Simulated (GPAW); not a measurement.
A computed O K-edge spectrum of one site in a crystal of Mn, O and Sn, with its zero at a photon energy of about 526.2 eV (LDA puts this hole about 4 eV below PBE, itself good to a few eV). Method: GPAW, LDA, excited-electron core hole (neutral cell) in a small cell, dipole transitions, broadening that rises with energy.

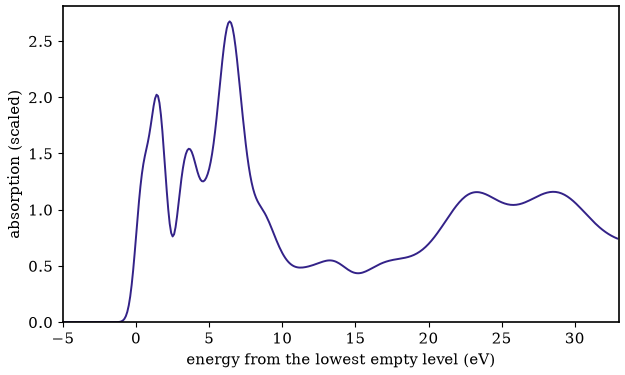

Energy from the lowest empty level; intensity scaled to a mean of 1 over the first 20 eV.

**Question.** Which coordination does this site have?

A K edge sees empty p states; the first features are O p mixed into the empty d states of the Mn neighbours, and the broad ones above probably into the cations' higher empty bands. It is atom 5 of MnSnO3 (R-3), with 1 Sn at 2.04 Å, 1 Sn at 2.13 Å, 1 Mn at 2.13 Å and 1 Mn at 2.30 Å (4-fold, site symmetry 1). Its main maxima below 24 eV lie at 1.4 eV (2.02), 3.6 eV (1.54), 6.4 eV (2.67), 13.2 eV (0.55) and 23.3 eV (1.16). A near-edge spectrum doesn't fix the structure by itself; it is matched against candidates. The hole lies in one spin channel, while the script sums the empty states of both and takes the lower zero; where the two channels are split, this blurs and shifts the curve. The unit cell's mesh shows no gap over 0.35 eV. That is right for a metallic compound; for a small-gap or correlated insulator it would be the fault of the functional or of the assumed magnetic order, and the hole would be screened too well. The spins start antiferromagnetically in a simple order, which needn't be the measured one; gap and edge can depend on it. The holes are only 5.4 Å apart, so the shape is probably not converged with cell size; no larger cell was run here. The mesh is coarse (0.28 Å⁻¹ between points), so small maxima may be mesh ripples. The structure is a published determination, not relaxed.

Run times and hardware (GPAW, LDA, spin-polarised, MnSnO3, 10 atoms, cutoff 500 eV), all on 4 MPI ranks of Intel Xeon 6975P-C (Granite Rapids), shared host:

| run | k-mesh | spectrum's k-mesh | empty bands | core hole | wall time |
| --- | --- | --- | --- | --- | --- |
| SCF | 3×3×3 | – | – | – | 30 s |
| core-level spectrum | 4×4×4 | 5×5×5 | 85 | XCH | 2.7 min |

[Hosts, paths, dates, database ids (printed as entryN), source tags and the programs' standing remarks are cut or masked in the printed files.]

[Lists of maxima count a maximum above −3 eV only where it reaches 4 % of the highest in the window and stands out from its surroundings by 2 % of it (1.5 % where it reaches 55 %); shoulders and weaker maxima are passed over, and of the rest the first, up to two pre-edge ones and the few strongest are named.]
